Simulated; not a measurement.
## Run report: CaCd2Au4, single-point calculation

System: CaCd2Au4 (7 atoms in the cell).
Method: DFT, PBEsol, plane waves, PAW, no spin polarisation.

The structure derives from a Materials Project entry. Figures and captions count atoms from 1; the log counts them from 0 in places.

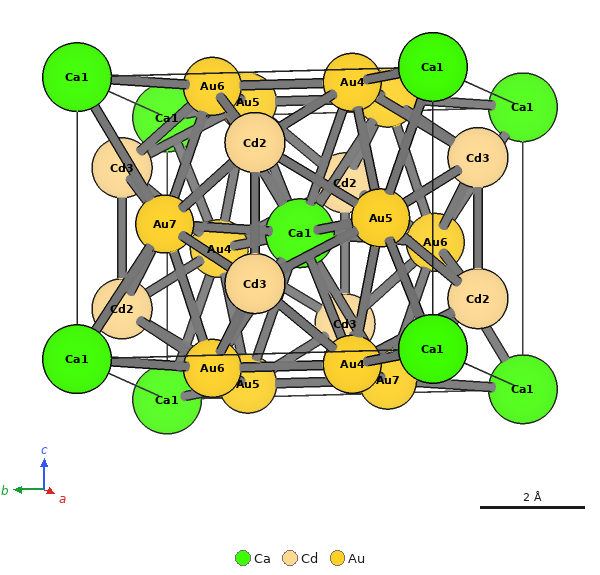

**Figure 1.** The input geometry (ball-and-stick view of the cell 2 times as large as that of the calculation, set on its symmetry axes, seen at an oblique angle; atoms are numbered from 1 in the order of the input). Near neighbours in the crystal (not all of them lie inside the picture): Ca has 12 Au at 3.04 to 3.38 Å; Cd has 8 Au at 2.91 Å and 2 Cd at 2.74 Å; Au has 4 Au at 2.79 to 2.94 Å, 3 Ca at 3.04 to 3.38 Å and 4 Cd at 2.91 Å.

### Input
```yaml
crystal:
  lattice:
    - [-3.5476593848, 3.5476593848, 2.743149319]
    - [3.5476593848, -3.5476593848, 2.743149319]
    - [3.5476593848, 3.5476593848, -2.743149319]
  atoms:
    - { symbol: Ca, position: [0.0, 0.0, 0.0] }
    - { symbol: Cd, position: [0.25, 0.75, 0.5] }
    - { symbol: Cd, position: [0.75, 0.25, 0.5] }
    - { symbol: Au, position: [0.3033868918, 0.3033868918, 0.6067737836] }
    - { symbol: Au, position: [0.6966131082, 0.6966131082, 0.3932262164] }
    - { symbol: Au, position: [0.6966131082, 0.3033868918, 0.0] }
    - { symbol: Au, position: [0.3033868918, 0.6966131082, 0.0] }
basis:
  ecutwfc: 420
kpoints:
  mp_grid: { grid: [10, 10, 10] }
hamiltonian:
  xc: pbesol
scf:
  occupations: { method: gaussian, width: 0.1 }
  initial_density: { chi_scale: 0.1 }
output:
  forces: true
  eigenvalues: true
  stress: true
```

Launched with:
```bash
dft run input.yaml --threads 1 --pin off --max-ram 2560MiB --backend cpu --events-out ev --progress --plain --runs-dir out
```

### Log
```
Engine: dft, x86_64-unknown-linux-gnu
Pseudopotentials: kind: paw
Pseudopotential: Ca, paw, valence charge 10, recommended cutoff 420 eV (normal), Ca.paw
Pseudopotential: Cd, paw, valence charge 20, recommended cutoff 420 eV (normal), Cd.paw
Pseudopotential: Au, paw, valence charge 19, recommended cutoff 420 eV (normal), Au.paw
Functional definition: PBEsol
  exchange = pbesol_x
  correlation = pbesol_c
Crystal: 7 atoms, lattice volume = 138.100 Å³
Basis set: ecut = 420 eV, 2717 PW (Γ), exchange–correlation on 80×80×80 points (8 copies of the dense FFT grid, shifted against one another)
Bands: 76, of which v1, the nominal top of the filled ones, is band 63 counted from 1 (62 counted from 0)
Symmetry: 16 space group operations
Space group: I4/mmm (ITA 139), of the structure as read, at distance tolerance 5.2e-5 Å
k-points: 102 of 1000
Non-local potential: Ca, projectors of the file, l = 0: 3, l = 1: 2, l = 2: 2
Non-local potential: Cd, projectors of the file, l = 0: 3, l = 1: 2, l = 2: 2, l = 3: 1
Non-local potential: Au, projectors of the file, l = 0: 3, l = 1: 2, l = 2: 2, l = 3: 1
PAW form: soft (Blöchl's): semilocal exchange-correlation on the pseudo side does not see the compensation charge
PAW frozen core: Ca, regenerated for the run's functional, and the local potential with it (the file was generated under x = pbe(κ = 0.804, μ = 0.2195149727645171), c = pbe(β = 0.06672455060314922))
PAW frozen core: Cd, regenerated for the run's functional, and the local potential with it (the file was generated under x = pbe(κ = 0.804, μ = 0.2195149727645171), c = pbe(β = 0.06672455060314922))
PAW frozen core: Au, regenerated for the run's functional, and the local potential with it (the file was generated under x = pbe(κ = 0.804, μ = 0.2195149727645171), c = pbe(β = 0.06672455060314922))
PAW one-centre angular grid: Ca, 110 points (default); XC on 64 Gauss nodes
PAW one-centre angular grid: Cd, 590 points (default); XC on 64 Gauss nodes
PAW one-centre angular grid: Au, 590 points (default); XC on 64 Gauss nodes
Initial density: superposition of atomic densities (chi_scale 0.1, normalization cell, long waves kept (reshape's long-wave potential 0.00 eV rms))
Initial wavefunctions: pseudopotential atomic-orbital guess
Functional: x = pbesol(κ = 0.804, μ = 0.12345679012345678), c = pbesol(β = 0.046)
SCF iter   1: F=—  HF=-70215.183073 eV  |F-HF|=—  |Δ(HF+E_count)|=         —  Δρ=2.54e-1  dr2=1.88e2  ethr=3.10e-3  ⟨swp⟩=9.5  Hψ=35561  notcnv=0  defer=36
preconditioner: auto → Kerker (q_TF=auto, 2.687 Å⁻¹)  [metal: Δε(μ)=0.002 eV  Ē_g=10.192 eV  σ=0.100 eV  W_gap=0.01  n_scr=46 (ndim 8)  ℏωp=27.5 eV  f_vac=0.000  D(μ)=7.79/eV (n_scr^D=70)]
SCF iter   2: F=—  HF=-70199.490601 eV  |F-HF|=—  |Δ(HF+E_count)|=    1.57e1  Δρ=9.75e-2  dr2=2.49e1  ethr=3.10e-3  ⟨swp⟩=3.9  Hψ=15227  notcnv=0  defer=463
SCF iter   3: F=—  HF=-70195.067208 eV  |F-HF|=—  |Δ(HF+E_count)|=    4.42e0  Δρ=4.54e-2  dr2=6.65e0  ethr=3.10e-3  ⟨swp⟩=2.9  Hψ=13916  notcnv=0  defer=487
SCF iter   4: F=—  HF=-70193.569294 eV  |F-HF|=—  |Δ(HF+E_count)|=    1.50e0  Δρ=1.38e-2  dr2=7.62e-1  ethr=3.10e-3  ⟨swp⟩=2.4  Hψ=11562  notcnv=0  defer=494
SCF iter   5: F=—  HF=-70193.363540 eV  |F-HF|=—  |Δ(HF+E_count)|=   2.06e-1  Δρ=4.66e-3  dr2=5.73e-2  ethr=6.04e-4  ⟨swp⟩=2.2  Hψ=10135  notcnv=0  defer=499
SCF iter   6: F=—  HF=-70193.348390 eV  |F-HF|=—  |Δ(HF+E_count)|=   1.51e-2  Δρ=1.97e-3  dr2=1.11e-2  ethr=4.54e-5  ⟨swp⟩=2.2  Hψ=12362  notcnv=0  defer=499
SCF iter   7: F=—  HF=-70193.345920 eV  |F-HF|=—  |Δ(HF+E_count)|=   2.47e-3  Δρ=1.01e-3  dr2=3.75e-3  ethr=8.83e-6  ⟨swp⟩=2.0  Hψ=10799  notcnv=0  defer=499
SCF iter   8: F=—  HF=-70193.345027 eV  |F-HF|=—  |Δ(HF+E_count)|=   8.93e-4  Δρ=4.80e-4  dr2=1.01e-3  ethr=2.98e-6  ⟨swp⟩=2.0  Hψ=9736  notcnv=0  defer=499
SCF iter   9: F=—  HF=-70193.344699 eV  |F-HF|=—  |Δ(HF+E_count)|=   3.28e-4  Δρ=1.87e-4  dr2=1.54e-4  ethr=8.01e-7  ⟨swp⟩=2.0  Hψ=11145  notcnv=0  defer=499
SCF iter  10: F=—  HF=-70193.344664 eV  |F-HF|=—  |Δ(HF+E_count)|=   3.51e-5  Δρ=3.15e-5  dr2=2.33e-6  ethr=1.22e-7  ⟨swp⟩=2.0  Hψ=11268  notcnv=0  defer=499
SCF iter  11: F=—  HF=-70193.344652 eV  |F-HF|=—  |Δ(HF+E_count)|=   1.17e-5  Δρ=9.41e-6  dr2=2.14e-7  ethr=1.85e-9  ⟨swp⟩=2.1  Hψ=11574  notcnv=0  defer=500
SCF iter  12: F=-70193.344652 eV  HF=-70193.344652 eV  |F-HF|=3.58e-9  |Δ(HF+E_count)|=   2.82e-8  Δρ=2.60e-6  dr2=1.19e-8  ethr=7.94e-11  ⟨swp⟩=11.5  Hψ=35599  notcnv=0
SCF 1 converged in 12 iterations: F = -70193.344652 eV  dr2 = 1.19e-8
  greatest PAW one-centre occupation: 1.001 electrons in one spin orbital (limit 2), on the Au atom at site 6 (counted from 0), in its partial waves of l = 0
```

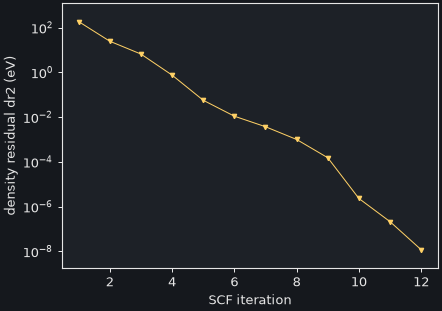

**Figure 2.** Convergence of the self-consistent field: density residual dr2 against the SCF iteration. The residual falls at every step.

```
SCF converged after 12 iterations
Free energy (F): -70193.344652 eV
Harris-Foulkes:  -70193.344652 eV  (|F-HF|=3.58e-9)
Internal energy: -70193.331866 eV  (E = F + TS)
E sigma→0 (E₀):  -70193.338259 eV
Entropy (-TS):   -0.012787 eV (-1.827 meV/atom)
Fermi energy:    16.251417 eV
--- Per-component energies (eV) ---
  E_band       = -1950.426918
  E_kinetic    = 3709.473319
  E_local      = -15288.277092  (includes V_loc(G=0)·N_el)
  E_nonlocal   = 440.585169
  E_hartree    = 6748.849571
  E_xc         = -1397.000480
  E_vxc        = -1716.028862  (∫ρ·V_xc dr)
  E_paw        = -47123.443416  (= ΣΔE_a)
  E_vpaw       = -2593.879587  (= ΣTr[D̂ρ^β])
  E_aug_tail   = 0.005588  (compensation charges beyond the density's cutoff)
  E_ewald      = -17285.565155
  E_core_change = 2.040630  (= ΣΔE_core)
  E_smearing   = -0.012787  (= −TS)
  E_closure    = -0.000000  (closes the sum)
  Σ components = -70193.344652   (vs F -70193.344652, Δ=0.00e0)
--- Forces (eV/Å), atoms counted from 1 ---
  atom   1  Ca     0.00000000     0.00000000     0.00000000
  atom   2  Cd     0.00000000     0.00000000     0.00000000
  atom   3  Cd    -0.00000000     0.00000000    -0.00000000
  atom   4  Au     0.00248851     0.00248851     0.00000000
  atom   5  Au    -0.00248851    -0.00248851     0.00000000
  atom   6  Au     0.00248851    -0.00248851     0.00000000
  atom   7  Au    -0.00248851     0.00248851    -0.00000000
  max |Σ_I F_I| component: 6.94e-18 eV/Å
--- Stress (GPa, compression-positive) ---
       -0.013378       0.000000       0.000000
        0.000000      -0.013378      -0.000000
        0.000000      -0.000000       0.006445
  P = ⅓ Tr σ = -0.0068 GPa (-0.068 kbar)
--- Band table (eV; the first three rows and the last of 102) ---
  k-point 0: bands = ["-89.4935", "-89.4873", "-89.4873", "-89.4868", "-86.4587", "-86.4513", "-47.6480", "-47.5467", "-47.5197", "-47.5197", "-47.5109", "-47.5109", "-40.9635", "-40.9435", "-40.9435", "-40.9162", "-40.8836", "-40.8836", "-40.8706", "-40.8450", "-40.8450", "-40.8241", "-40.8142", "-40.7994", "-24.6832", "-5.7997", "-5.7997", "-5.7730", "6.2317", "6.6300", "6.6300", "7.1059", "7.2311", "7.3726", "7.3728", "7.6033", "7.8719", "7.8999", "7.8999", "10.2790", "10.6595", "10.7616", "11.0605", "11.1530", "11.1871", "11.1871", "11.2466", "11.8940", "11.8940", "12.0016", "12.0016", "12.5126", "12.6246", "12.6246", "12.7546", "12.9272", "12.9272", "12.9528", "13.3607", "14.8622", "14.8622", "15.1417", "15.2760", "16.2808", "16.4700", "16.4700", "18.9879", "18.9879", "19.5255", "19.8558", "19.9910", "21.7880", "21.8176", "21.8176", "22.2350", "22.3017"]
  k-point 1: bands = ["-89.4934", "-89.4878", "-89.4873", "-89.4863", "-86.4587", "-86.4513", "-47.6480", "-47.5467", "-47.5197", "-47.5197", "-47.5109", "-47.5109", "-40.9640", "-40.9436", "-40.9429", "-40.9159", "-40.8837", "-40.8837", "-40.8709", "-40.8455", "-40.8449", "-40.8238", "-40.8138", "-40.7997", "-24.6832", "-5.8002", "-5.7997", "-5.7729", "6.2384", "6.6242", "6.6489", "7.1114", "7.3049", "7.3732", "7.3772", "7.6014", "7.8769", "7.9065", "7.9069", "10.3027", "10.6698", "10.7668", "11.0516", "11.1004", "11.1875", "11.2170", "11.2560", "11.8923", "11.9063", "11.9495", "11.9731", "12.3127", "12.5353", "12.7532", "12.8038", "12.8152", "12.8162", "12.9865", "13.2832", "14.1106", "14.9867", "15.2509", "15.7035", "16.4710", "16.5026", "16.7644", "18.7480", "19.0534", "19.8403", "19.9289", "20.1010", "21.4030", "21.6670", "21.8836", "22.2613", "22.3191"]
  k-point 2: bands = ["-89.4932", "-89.4885", "-89.4873", "-89.4858", "-86.4587", "-86.4513", "-47.6479", "-47.5467", "-47.5197", "-47.5196", "-47.5109", "-47.5108", "-40.9650", "-40.9440", "-40.9413", "-40.9153", "-40.8839", "-40.8837", "-40.8719", "-40.8467", "-40.8445", "-40.8231", "-40.8127", "-40.8007", "-24.6831", "-5.8013", "-5.7998", "-5.7726", "6.2552", "6.6120", "6.7014", "7.1164", "7.3716", "7.3883", "7.5321", "7.5973", "7.8839", "7.9242", "7.9318", "10.3471", "10.7044", "10.7838", "10.9849", "11.0229", "11.1821", "11.2626", "11.2838", "11.7606", "11.8820", "11.8998", "11.9359", "12.0191", "12.4067", "12.5693", "12.5798", "12.8567", "12.8735", "12.9685", "13.0668", "13.4623", "15.2184", "15.5708", "15.8295", "16.4734", "16.5949", "17.6478", "18.7907", "19.2348", "19.8827", "20.1092", "20.3985", "20.8931", "21.7518", "21.8057", "22.1021", "22.2455"]
  k-point 101: bands = ["-89.4906", "-89.4901", "-89.4901", "-89.4839", "-86.4587", "-86.4513", "-47.6478", "-47.5467", "-47.5195", "-47.5195", "-47.5108", "-47.5108", "-40.9718", "-40.9389", "-40.9389", "-40.9111", "-40.8915", "-40.8782", "-40.8763", "-40.8477", "-40.8477", "-40.8186", "-40.8068", "-40.8068", "-24.6828", "-5.8041", "-5.8041", "-5.7713", "6.3328", "6.8541", "6.8541", "7.2557", "7.3554", "7.5056", "7.5841", "7.9577", "7.9577", "8.1204", "9.7207", "9.7207", "9.9933", "10.0212", "10.7984", "10.7984", "10.8004", "10.9793", "10.9793", "11.2436", "11.4973", "12.0304", "12.0304", "12.2159", "12.2926", "12.2926", "12.3957", "12.4385", "13.0269", "13.1569", "13.2612", "13.3909", "13.7339", "13.7339", "14.3423", "16.3702", "18.8948", "19.9805", "19.9805", "20.0735", "20.8408", "21.0904", "21.1638", "21.1638", "21.8830", "21.9112", "22.6480", "24.2983"]
```

### Key numbers

- outcome: converged
- space group (tolerance 0.01 Å): I4/mmm (139)
- electrons treated: 126
- free energy: −70193.3447 eV
- Fermi energy: 16.251 eV
- gap on the k-point mesh: none (metallic)
- pressure: −0.01 GPa
- largest force (length of the vector): 0.004 eV/Å
- hardware: 1 thread of Intel Xeon @ 2.50GHz (Skylake/Cascade Lake), 189 GiB of memory available, shared host
- wall time: 2.4 min
- peak memory: 0.92 GiB

### Notes

Settings chosen away from the usual ones: scf.initial_density.chi_scale set to 0.1. Spin–orbit coupling is left out, which matters for Au.
